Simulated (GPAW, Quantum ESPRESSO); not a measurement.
# Core-hole calculation of the Ni K edge in ZnNi (Pm-3m), part 4 of 4

Do two independent programs agree on the Ni K edge of ZnNi (Pm-3m)? The same cell and functional are run with XSpectra and with GPAW.

Quantum ESPRESSO 7.5 and GPAW 26.7.0; core-hole supercells, plane-wave PAW LDA.

So far. Step 9 (The field without a hole (GPAW)): The mesh shows no gap, so the system is treated as a metal and the core electron is put at the Fermi level (neutral cell). Step 10 (Spectrum without a core hole, Ni atom 2 (GPAW)): Main maxima below 30 eV (height): 1.3 eV (0.54), 16.9 eV (1.72) and 26.5 eV (1.01). 

The database entry behind the starting cell is an old determination (1936), so it need not match the best structure at ambient conditions.

### 12. Spectrum with XCH, Ni atom 2 (GPAW)

Level of this step: X-ray absorption from dipole matrix elements to empty bands, plane-wave PAW LDA (GPAW).

The holes are 5.8 Å apart. The excited electron is kept in the cell, where it fills the lowest empty states and screens the hole. After the field has converged, empty bands are computed with the density fixed and the dipole matrix elements are summed.

Input file xas.py:

```python
import numpy as np
from ase import Atoms
from ase.parallel import parprint, paropen
from gpaw import GPAW, PW, FermiDirac, Mixer, MixerDif, setup_paths
from gpaw.test import gen
setup_paths.insert(0, '.')
gen('Ni', name='fch1s', xcname='LDA', corehole=(1, 0, 1), write_xml=True)
from gpaw.mpi import world
world.barrier()

atoms = Atoms('Zn8Ni8',
    cell=[[5.8166, 0, 0],
     [0, 5.8166, 0],
     [0, 0, 5.8166]],
    scaled_positions=[[0.25, 0.25, 0.25],
     [0.25, 0.25, 0.75],
     [0.25, 0.75, 0.25],
     [0.75, 0.25, 0.25],
     [0.25, 0.75, 0.75],
     [0.75, 0.25, 0.75],
     [0.75, 0.75, 0.25],
     [0.75, 0.75, 0.75],
     [0, 0, 0],
     [0, 0, 0.5],
     [0, 0.5, 0],
     [0.5, 0, 0],
     [0, 0.5, 0.5],
     [0.5, 0, 0.5],
     [0.5, 0.5, 0],
     [0.5, 0.5, 0.5]],
    magmoms=[0.0, 0.0, 0.0, 0.0, 0.0, 0.0, 0.0, 0.0, 2.0, 2.0, 2.0, 2.0, 2.0, 2.0, 2.0, 2.0],
    pbc=True)
atoms.calc = calc = GPAW(legacy_gpaw=True, mode=PW(500), xc='LDA', setups={8: 'fch1s'},
    kpts={'size': (4, 4, 4), 'gamma': True}, occupations=FermiDirac(0.1),
    charge=-1, mixer=MixerDif(0.05, 8, 50), maxiter=150,
    convergence={'density': 0.0001}, txt='scf.txt')
energy = atoms.get_potential_energy() + calc.get_reference_energy()
ef = calc.get_fermi_level()
out = dict(energy=energy, fermi=ef, forces=atoms.get_forces().tolist(), magmoms=atoms.get_magnetic_moments().tolist())
parprint(f'all-electron energy {energy:.4f} eV, Fermi level {ef:.4f} eV')
ev = np.array([[calc.get_eigenvalues(k, s) for k in range(len(calc.get_ibz_k_points()))] for s in range(calc.get_number_of_spins())])
out['homo'], out['lumo'], out['counts'] = ev[ev < ef].max(), ev[ev > ef].min(), sorted(set((ev < ef).sum((0, 2)).tolist()))
out['filled'] = (ev[:, 0] < ef).sum(1).tolist()

from ase.units import Ha
from gpaw.xas import dipole_matrix_elements
nb = int(calc.get_number_of_electrons() / 2) + 160
top, nb = nb, nb + 8 + nb // 12
nscf = calc.fixed_density(kpts={'size': (6, 6, 6), 'gamma': True}, nbands=nb,
    convergence={'bands': top, 'eigenstates': 1e-5}, maxiter=60, txt='nscf.txt')
cell = atoms.cell.array
ops = [cell.T @ U.T @ np.linalg.inv(cell.T) for U in nscf.wfs.kd.symmetry.op_scc]
E = np.arange(-6, 34, 0.1)
fwhm = np.interp(E, [4, 25], [1.44, 3.5])
Y, X, zero, highest = 0, 0, 1e9, 1e9
for spin in range(nscf.get_number_of_spins()):
    wfs = nscf.wfs
    A = dipole_matrix_elements(wfs.setups[8])
    eps = np.zeros((wfs.kd.nibzkpts, nb))
    d = np.zeros((3, A.shape[1], wfs.kd.nibzkpts, nb), complex)
    for kpt in wfs.kpt_u:
        if kpt.s == spin and 8 in kpt.P_ani:
            eps[kpt.k] = kpt.eps_n * Ha
            d[:, :, kpt.k] = (kpt.weight * wfs.nspins / 2) ** 0.5 * np.inner(A, kpt.P_ani[8])
    world.sum(eps)
    world.sum(d)
    T = np.einsum('amkn,bmkn->abkn', d, d.conj()).real
    T = sum(np.einsum('ai,ijkn,bj->abkn', R, T, R) for R in ops) / len(ops)
    empty = eps > ef
    zero, highest = min(zero, eps[empty].min()), min(highest, eps[:, top - 1].min())
    lines = [(eps, T, empty)] if spin == 0 else lines + [(eps, T, empty)]
for eps, T, empty in lines:
    f = np.einsum('aakn->akn', T).reshape(3, -1)
    x = eps.ravel() - zero
    w = np.interp(x, E, fwhm) / 2.35482
    g = np.exp(-0.5 * ((E[:, None] - x) / w) ** 2) / (w * (2 * np.pi) ** 0.5)
    Y = Y + (f * empty.ravel()) @ g.T
    X = X + (f * ~empty.ravel()) @ g.T
out.update(E=E.round(2).tolist(), xas=Y.tolist(), xes=X.tolist(), zero=zero, valid=highest - zero, nk=len(eps), nb=nb)
for i in range(0, len(E), 10):
    parprint(f'{E[i]:7.2f}', *(f'{v:10.3e}' for v in Y[:, i]))
import json
with paropen('out.json', 'w') as f:
    json.dump(out, f)
```

Started as:

```console
> OMP_NUM_THREADS=1 mpirun -n 4 gpaw python xas.py
```

Numbers of over 12 decimals in the logs are rounded to 6 here.

The log of the run:

```text
Input parameters:
  charge: -1
  convergence: {density: 0.0001}
  kpts: {gamma: True,
         size: (4, 4, 4)}
  maxiter: 150
  mixer: {backend: pulay,
          beta: 0.05,
          method: difference,
          nmaxold: 8,
          weight: 50}
  mode: {ecut: 500.0,
         name: pw}
  occupations: {fixmagmom: False,
                name: fermi-dirac,
                width: 0.1}
  setups: {8: fch1s}

Initialize ...

[... PAW data sets ...]

Reference energy: -712351.592942  # eV

Spin-polarized calculation.
Initial magnetic moment: 16.000000

[... convergence settings ...]
Symmetries present (total): 48
  [... symmetry matrices ...]

64 k-points: 4 x 4 x 4 Monkhorst-Pack grid + [1/8,1/8,1/8]
10 k-points in the irreducible part of the Brillouin zone
       k-points in crystal coordinates                weights
   0:     0.00000000    0.00000000    0.00000000          1/64
   1:     0.25000000    0.00000000    0.00000000          6/64
   2:     0.25000000    0.25000000    0.00000000         12/64
   3:     0.25000000    0.25000000    0.25000000          8/64
   4:     0.50000000    0.00000000    0.00000000          3/64
   5:     0.50000000    0.25000000    0.00000000         12/64
   6:     0.50000000    0.25000000    0.25000000         12/64
   7:     0.50000000    0.50000000    0.00000000          3/64
   8:     0.50000000    0.50000000    0.25000000          6/64
   9:     0.50000000    0.50000000    0.50000000          1/64

Wave functions: Plane wave expansion
  Cutoff energy: 500.000 eV
  Number of coefficients (min, max): 4896, 5030
  Pulay-stress correction: 0.000000 eV/Ang^3 (de/decut=0.000000)
  Using FFTW library
  Wavefunction extrapolation:
    Improved wavefunction reuse through dual PAW basis

Occupation numbers: Fermi-Dirac:
  width: 0.1000  # eV

Eigensolver
   Davidson(niter=2)

Densities:
  Coarse grid: 30*30*30 grid
  Fine grid: 60*60*60 grid
  Total Charge: 0.000000

Density mixing:
  Method: difference
  Backend: pulay
  Linear mixing parameter: 0.05
  old densities: 8
  Width of damping distribution: 1.1
  Damping of long wavelength oscillations: 50

[... Hamiltonian set-up ...]
Number of atoms: 16
Number of atomic orbitals: 168
Number of bands in calculation: 149
Number of valence electrons: 225
Bands to converge: occupied

... initialized

Initializing position-dependent things.

Density initialized from atomic densities
Creating initial wave functions:
  149 bands from LCAO basis set

Positions:
   0 Zn     1.454150    1.454150    1.454150    ( 0.0000,  0.0000,  0.0000)
   1 Zn     1.454150    1.454150    4.362450    ( 0.0000,  0.0000,  0.0000)
   2 Zn     1.454150    4.362450    1.454150    ( 0.0000,  0.0000,  0.0000)
   3 Zn     4.362450    1.454150    1.454150    ( 0.0000,  0.0000,  0.0000)
   4 Zn     1.454150    4.362450    4.362450    ( 0.0000,  0.0000,  0.0000)
   5 Zn     4.362450    1.454150    4.362450    ( 0.0000,  0.0000,  0.0000)
   6 Zn     4.362450    4.362450    1.454150    ( 0.0000,  0.0000,  0.0000)
[...]
13 Ni     2.908300    0.000000    2.908300    ( 0.0000,  0.0000,  2.0000)
  14 Ni     2.908300    2.908300    0.000000    ( 0.0000,  0.0000,  2.0000)
  15 Ni     2.908300    2.908300    2.908300    ( 0.0000,  0.0000,  2.0000)

Unit cell:
           periodic     x           y           z      points  spacing
  1. axis:    yes    5.816600    0.000000    0.000000    30     0.1939
  2. axis:    yes    0.000000    5.816600    0.000000    30     0.1939
  3. axis:    yes    0.000000    0.000000    5.816600    30     0.1939

  Lengths:   5.816600   5.816600   5.816600
  Angles:   90.000000  90.000000  90.000000

Effective grid spacing dv^(1/3) = 0.1939

iter:   1  -145.129482                   +16.0623
iter:   2  -142.145833   -0.29  -1.53    +7.2277
iter:   3  -133.861229   -0.60  -1.62    +1.4671
iter:   4  -131.961228   -1.86  -1.66    +1.1365
[...]
Dipole moment: (-0.000000, -0.000000, -0.000000) |e|*Ang

Total magnetic moment: (0.000000, 0.000000, -0.008669)
Local magnetic moments:
   0 Zn ( 0.000000,  0.000000,  0.000124)
   1 Zn ( 0.000000,  0.000000,  0.000124)
   2 Zn ( 0.000000,  0.000000,  0.000124)
   3 Zn ( 0.000000,  0.000000,  0.000124)
   4 Zn ( 0.000000,  0.000000,  0.000124)
   5 Zn ( 0.000000,  0.000000,  0.000124)
   6 Zn ( 0.000000,  0.000000,  0.000124)
   7 Zn ( 0.000000,  0.000000,  0.000124)
   8 Ni ( 0.000000,  0.000000, -0.008625)
   9 Ni ( 0.000000,  0.000000,  0.000621)
  10 Ni ( 0.000000,  0.000000,  0.000621)
  11 Ni ( 0.000000,  0.000000,  0.000621)
  12 Ni ( 0.000000,  0.000000, -0.000199)
  13 Ni ( 0.000000,  0.000000, -0.000199)
  14 Ni ( 0.000000,  0.000000, -0.000199)
  15 Ni ( 0.000000,  0.000000,  0.000088)

Energy contributions relative to reference atoms: (reference = -712351.592942)

Kinetic:        +59.548998
Potential:      -31.641268
External:        +0.000000
XC:            -159.458002
Entropy (-ST):   -0.238324
Local:           +0.065954
SIC:             +0.000000
--------------------------
Free energy:   -131.722642
Extrapolated:  -131.603480

Spin contamination: 14.389881 electrons
Showing only first 2 kpts
                      Up                     Down
 Kpt  Band  Eigenvalues  Occupancy  Eigenvalues  Occupancy
  0   110      6.43449    0.99985      6.43454    0.99985
  0   111      6.73804    0.99689      6.73837    0.99688
  0   112      6.77074    0.99569      6.77057    0.99570
  0   113      6.77074    0.99569      6.77057    0.99570

  1   110      6.88475    0.98665      6.88089    0.98715
  1   111      6.96040    0.97197      6.96032    0.97200
  1   112      7.14347    0.84755      7.14350    0.84751
  1   113      7.14646    0.84365      7.14435    0.84640

Fermi level: 7.31502

No gap
No difference between direct/indirect transitions

Forces in eV/Ang:
  0 Zn    0.12724    0.12724    0.12724
  1 Zn    0.12724    0.12724   -0.12724
  2 Zn    0.12724   -0.12724    0.12724
  3 Zn   -0.12724    0.12724    0.12724
  4 Zn    0.12724   -0.12724   -0.12724
  5 Zn   -0.12724    0.12724   -0.12724
  6 Zn   -0.12724   -0.12724    0.12724
[...]
13 Ni    0.00000    0.00000    0.00000
 14 Ni   -0.00000    0.00000    0.00000
 15 Ni   -0.00000   -0.00000   -0.00000
Scalar-relativistic atomic LDA calculation for Ni (Nickel, Z=28)
Core hole in 1s state (1s occupation: 1.0)
600 radial gridpoints.
|------------------------------------------------|
|------------------------------------------------|
[... the atom generator's iteration count ...]

Energy contributions:
-------------------------
Kinetic:    +1223.879998
XC:           -53.069850
Potential:  -2381.487479
-------------------------
Total:      -1210.677332

state      eigenvalue         ekin         rmax
-----------------------------------------------
1s^1.0 :  -313.251645   396.006150        0.035
2s^2.0 :   -38.906168    76.597504        0.200
2p^6.0 :   -34.441347    76.049442        0.159
3s^2.0 :    -4.869961    17.150216        0.620
3p^6.0 :    -3.433483    15.489639        0.618
3d^8.0 :    -0.952222    10.900287        0.583
4s^2.0 :    -0.570148     1.970813        1.987
4p^0.0 :    -0.336120     1.272665        2.418
-----------------------------------------------
(units: Bohr and Hartree)

Generating PAW setup
Kinetic energy of the core from tauc = 1048.795935
Cutoffs:
rc(s)=2.200
rc(p)=2.280
rc(d)=2.150
rc(vbar)=2.220
rc(comp)=2.180
rc(nct)=2.280

Kinetic energy of the core states: 1039.798244
Charge: 1.0
Core electrons: 11.0
Valence electrons: 16.0
Pseudo-core charge: 0.029719
Shape function alpha=2.104
Pseudo-electron charge 3.652668
state    eigenvalue         norm
--------------------------------
4s(2) :    -0.570148     1.118509
*s    :     0.429852
3p(6) :    -3.433483     0.035119
4p(0) :    -0.336120     1.018635
3d(8) :    -0.952222     0.146902
*d    :     0.047778
--------------------------------

Diagonalizing with gridspacing h=0.050

state   all-electron     PAW
-------------------------------
4s:      -0.570148    -0.570533
3p:      -3.433483    -3.434132
3d:      -0.952222    -0.952912
*f:                   -0.019534
-------------------------------
all-electron energy -712483.1964 eV, Fermi level 7.3150 eV
  -6.00  1.361e-29  1.361e-29  1.361e-29
  -5.00  3.928e-23  3.928e-23  3.928e-23
  -4.00  8.177e-18  8.177e-18  8.177e-18
  -3.00  1.251e-13  1.251e-13  1.251e-13
  -2.00  1.446e-10  1.446e-10  1.446e-10
  -1.00  1.340e-08  1.340e-08  1.340e-08
  -0.00  1.220e-07  1.220e-07  1.220e-07
[...]
31.00  3.359e-07  3.359e-07  3.359e-07
  32.00  3.580e-07  3.580e-07  3.580e-07
  33.00  3.748e-07  3.748e-07  3.748e-07
[key lines of the parts left out:]
Converged after 20 iterations.
```

The Ni K spectrum, Ni atom 2, excited-electron core hole (neutral cell) (energy from the lowest empty level; intensity scaled to a mean of 1 over the first 20 eV):

| E (eV) | intensity |
| --- | --- |
| -2.0 | 0.00 |
| -0.5 | 0.14 |
| 1.0 | 0.57 |
| 2.5 | 0.44 |
| 4.0 | 0.55 |
| 5.5 | 0.82 |
| 7.0 | 0.94 |
| 8.5 | 1.01 |
| 10.0 | 1.01 |
| 11.5 | 1.01 |
| 13.0 | 1.13 |
| 14.5 | 1.39 |
| 16.0 | 1.60 |
| 17.5 | 1.54 |
| 19.0 | 1.14 |
| 20.5 | 0.83 |
| 22.0 | 0.73 |
| 23.5 | 0.76 |
| 25.0 | 0.88 |
| 26.5 | 0.93 |
| 28.0 | 0.91 |
| 29.5 | 0.88 |
| 31.0 | 0.92 |

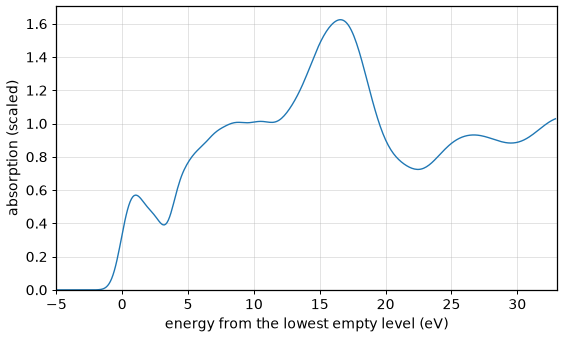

The Ni K edge, Ni atom 2, excited-electron core hole (neutral cell): main maxima at 1.0, 16.6 and 26.7 eV.

Main maxima below 30 eV (height): 1.0 eV (0.57), 16.6 eV (1.62) and 26.7 eV (0.93). 

The total-energy difference is 8311.52 eV.

### 13. The two programs side by side

The line shapes differ (Lorentzian half width 0.72 eV up to 4 eV, rising linearly to 1.75 eV at 25 eV (not a setting of the program: the run's 0.72 eV curve was folded afterwards with a further Lorentzian above 4 eV), against Gaussian full width 1.44 eV up to 4 eV, rising linearly to 3.5 eV at 25 eV), so both get a further Gaussian of 1.5 eV full width before they are compared; the Lorentzian tails remain.

| E (eV) | XSpectra | GPAW |
| --- | --- | --- |
| -2.00 | 0.09 | 0.01 |
| -1.25 | 0.13 | 0.05 |
| -0.50 | 0.21 | 0.19 |
| 0.25 | 0.32 | 0.39 |
| 1.00 | 0.40 | 0.51 |
| 1.75 | 0.43 | 0.50 |
| 2.50 | 0.46 | 0.46 |
| 3.25 | 0.49 | 0.46 |
| 4.00 | 0.56 | 0.56 |
| 4.75 | 0.68 | 0.70 |
| 5.50 | 0.77 | 0.81 |
| 6.25 | 0.83 | 0.88 |
| 7.00 | 0.88 | 0.93 |
| 7.75 | 0.92 | 0.98 |
| 8.50 | 0.96 | 1.00 |
| 9.25 | 0.99 | 1.01 |
| 10.00 | 1.02 | 1.01 |
| 10.75 | 1.05 | 1.01 |
| 11.50 | 1.08 | 1.02 |
| 12.25 | 1.13 | 1.06 |
| 13.00 | 1.21 | 1.14 |
| 13.75 | 1.29 | 1.25 |
| 14.50 | 1.38 | 1.38 |
| 15.25 | 1.48 | 1.50 |
| 16.00 | 1.58 | 1.58 |
| 16.75 | 1.59 | 1.59 |
| 17.50 | 1.51 | 1.51 |
| 18.25 | 1.39 | 1.35 |
| 19.00 | 1.29 | 1.15 |
| 19.75 | 1.21 | 0.97 |
| 20.50 | 1.13 | 0.85 |
| 21.25 | 1.07 | 0.78 |
| 22.00 | 1.03 | 0.74 |
| 22.75 | 1.01 | 0.74 |
| 23.50 | 1.02 | 0.77 |
| 24.25 | 1.06 | 0.82 |
| 25.00 | 1.12 | 0.87 |
| 25.75 | 1.17 | 0.91 |
| 26.50 | 1.21 | 0.92 |
| 27.25 | 1.21 | 0.92 |
| 28.00 | 1.19 | 0.91 |
| 28.75 | 1.18 | 0.90 |
| 29.50 | 1.19 | 0.89 |
| 30.25 | 1.23 | 0.90 |
| 31.00 | 1.29 | 0.93 |
| 31.75 | 1.34 | 0.97 |

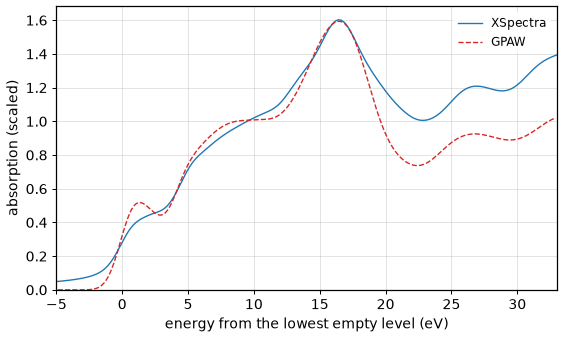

XSpectra and GPAW after a common extra broadening.

|  | XSpectra | GPAW |
| --- | --- | --- |
| k mesh of the spectrum | 4×4×4 | 6×6×6 |
| cutoff (eV) | 639 | 500 |
| highest intensity below 24 eV after the common broadening, eV (height) | 16.4 (1.60) | 16.5 (1.59) |
| zero, corrected photon energy (eV) | 8315.0 | 8311.5 |
| core time, hole field and spectrum | 20 min | – |

### 14. With and without the hole

XSpectra's curves. Both curves are counted from their own zero, so only the shift of weight within the empty states shows.

| E (eV) | no hole | XCH |
| --- | --- | --- |
| -2.0 | 0.06 | 0.07 |
| -1.0 | 0.10 | 0.11 |
| 0.0 | 0.23 | 0.26 |
| 1.0 | 0.38 | 0.39 |
| 2.0 | 0.41 | 0.42 |
| 3.0 | 0.41 | 0.41 |
| 4.0 | 0.46 | 0.49 |
| 5.0 | 0.62 | 0.68 |
| 6.0 | 0.71 | 0.74 |
| 7.0 | 0.81 | 0.84 |
| 8.0 | 0.88 | 0.91 |
| 9.0 | 0.92 | 0.95 |
| 10.0 | 0.95 | 0.99 |
| 11.0 | 1.02 | 1.04 |
| 12.0 | 1.00 | 1.01 |
| 13.0 | 1.18 | 1.23 |
| 14.0 | 1.28 | 1.32 |
| 15.0 | 1.35 | 1.39 |
| 16.0 | 1.74 | 1.82 |
| 17.0 | 2.02 | 1.85 |
| 18.0 | 1.67 | 1.45 |
| 19.0 | 1.44 | 1.35 |
| 20.0 | 1.33 | 1.17 |
| 21.0 | 1.21 | 1.10 |
| 22.0 | 1.05 | 0.94 |
| 23.0 | 0.98 | 0.94 |
| 24.0 | 1.03 | 0.96 |
| 25.0 | 1.17 | 1.19 |
| 26.0 | 1.48 | 1.42 |
| 27.0 | 1.39 | 1.33 |
| 28.0 | 1.35 | 1.25 |
| 29.0 | 1.18 | 1.10 |
| 30.0 | 1.19 | 1.15 |
| 31.0 | 1.41 | 1.40 |
| 32.0 | 1.59 | 1.52 |

With each curve scaled to its own mean, the area from −2 to 6 eV with the hole is 3.1 against 3.0, and the centre of weight from −1 to 20 eV moves by -0.2 eV (first and strongest maxima below 20 eV: 16.9 eV (2.04) without the hole, 16.7 eV (1.96) with it), a small effect on these measures.

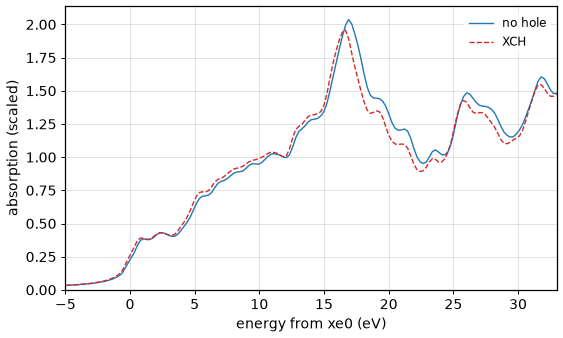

The Ni K edge with and without the core hole, each from its own zero; the highest intensity below 24 eV lies at 16.7 eV with the hole.

### 15. Runs not followed above

These runs aren't followed: redraws of a spectrum that repeat one shown, runs with a planted fault or a state judged unsound, or a program's part that gave no sound spectrum.

| program | step | status | elapsed |
| --- | --- | --- | --- |
| Quantum ESPRESSO | no core hole, redrawn | converged | 4.6 s |
| Quantum ESPRESSO | spectrum with XCH, redrawn | converged | 1.2 s |

### 16. Outcome

| Item | Value |
| --- | --- |
| absorber and edge | Ni K, atom 2 of the ground-state input (counted from 1) |
| surroundings | 8 Zn at 2.52 Å and 6 Ni at 2.91 Å (cube and octahedron, as in bcc, site symmetry m-3m) |
| highest intensity below 24 eV (XSpectra, narrow line) | 16.7 eV above the zero, height 1.96 |
| photon energy of the zero, with the added terms | 8315.0 eV (raw 8343.8 eV; LDA puts this hole about 18 eV below PBE, itself good to a few eV) |

**Reading.** The two programs agree closely: 7 % r.m.s. remains over the first 14 eV after a relative shift of 0.0 eV, and their photon-energy zeros differ by 3.5 eV. An offset of the zeros of this size is more than meshes or line shapes can give; the atomic core treatment of the two data sets is the likely place. In XSpectra the Ni K edge of atom 2, with 8 Zn at 2.52 Å and 6 Ni at 2.91 Å (cube and octahedron, as in bcc, site symmetry m-3m), has its highest intensity of the first 24 eV at 16.7 eV above the zero, near 8332 eV in photon energy (LDA puts this hole about 18 eV below PBE, itself good to a few eV), 2.0 times the mean level of the first 20 eV (Lorentzian half width 0.72 eV). In XSpectra: With each curve scaled to its own mean, the area from −2 to 6 eV with the hole is 3.1 against 3.0, and the centre of weight from −1 to 20 eV moves by -0.2 eV (first and strongest maxima below 20 eV: 16.9 eV (2.04) without the hole, 16.7 eV (1.96) with it), a small effect on these measures. In GPAW: With each curve scaled to its own mean, the area from −2 to 6 eV with the hole is 3.6 against 3.3, and the centre of weight from −1 to 20 eV moves by -0.3 eV (first and strongest maxima below 20 eV: 1.3 eV (0.54) and 16.9 eV (1.72) without the hole, 1.0 eV (0.57) and 16.6 eV (1.62) with it), a small effect on these measures. The quadrupole part peaks at 4.0 eV with 0.4 % of the dipole spectrum's mean level. 3 further runs of this session are left out of this account as redundant. XSpectra leaves a spike where filled states are cut (about half a line width round xe0); it is interpolated away in tables and plots. Quadrupole 1s→3d transitions, which feed the pre-edge, are not in the dipole spectrum. The starting moments shrank to 0.00 μB or less, so this is hardly a magnetic state. The holes are only 5.8 Å apart, so the shape is probably not converged with cell size; no larger cell was run here. Lifetime broadening is put in by hand, and intensities beyond about 20 eV depend on it and on the partial waves. The structure is a published determination, not relaxed.

[Banner, clock and machine lines of the logs are left out without a mark of their own.]

[Logs are printed without paths, hosts, clocks, repeated set-up lines and the standing remarks that a program may print on its own settings, such as how far it seeks lower states.]

[Hosts, paths, dates, database ids (printed as entryN), source tags and the programs' standing remarks are cut or masked in the printed files.]

[Lists of maxima count a maximum above −3 eV only where it reaches 4 % of the highest in the window and stands out from its surroundings by 2 % of it (1.5 % where it reaches 55 %); shoulders and weaker maxima are passed over, and of the rest the first, up to two pre-edge ones and the few strongest are named.]
